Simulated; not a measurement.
The calculation's input:

```
crystal:
  lattice:
    - [0.0, -3.0984146728, -3.0984146728]
    - [0.0, 3.0984146728, -3.0984146728]
    - [6.1968293457, 0.0, 0.0]
  atoms:
    - { symbol: Cd, position: [0.5, 0.5, 0.5] }
    - { symbol: Cd, position: [0.0, 0.0, 0.0] }
    - { symbol: Se, position: [0.0, 0.5, 0.25] }
    - { symbol: Se, position: [0.5, 0.0, 0.75] }
basis:
  ecutwfc: 420
kpoints:
  mp_grid: { grid: [8, 8, 6] }
hamiltonian:
  xc: pbe
scf:
  occupations: { method: gaussian, width: 0.05 }
output:
  forces: true
  stress: true
  eigenvalues: true
  write_density: true
  write_potential: true
  elf: true
  volumetric_format: npy
```

Run with:

```sh
dft run input.yaml --threads 1 --pin off --max-ram 2048MiB --backend cpu --events-out ev --progress --plain --runs-dir out
```

Below, planes, directions and counts refer to the conventional cell (a = 6.20 Å, b = 6.20 Å, c = 6.20 Å, α = 90.00°, β = 90.00°, γ = 90.00°).

Space group F-43m; a structure from a database of computed crystals, not necessarily the ambient phase.

Level of theory: DFT PBE, scalar-relativistic, plane waves, PAW.

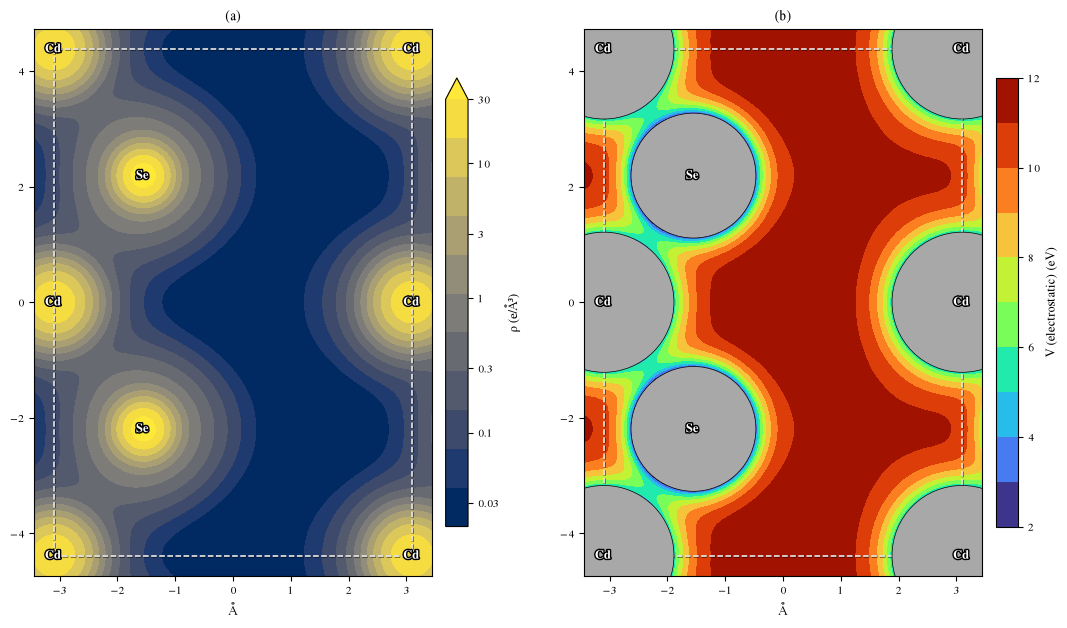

CdSe. (a) valence electron density; (b) electrostatic potential (local pseudopotential plus Hartree) felt by an electron on the (101) plane of the conventional cell. Grey discs cover the atomic cores in the potential map.

Core electrons are frozen (PAW), and the valence fields are smoothed inside the atomic spheres.

### Interpret the plot.

The section cuts through Cd and Se sites.
Cd–Se (2.68 Å): ρ at the midpoint is about 0.35 e/Å³.
The density dies away to nearly zero in the voids.
Outside the cores the potential energy rises away from the atoms and is highest about 2.7 Å from the nearest atoms; its zero is arbitrary.

Run time: the PBE single point behind this (4 atoms in its input) took 35 s (wall time) on one thread of Arm Neoverse V1. The host was shared, and the program was a development build.
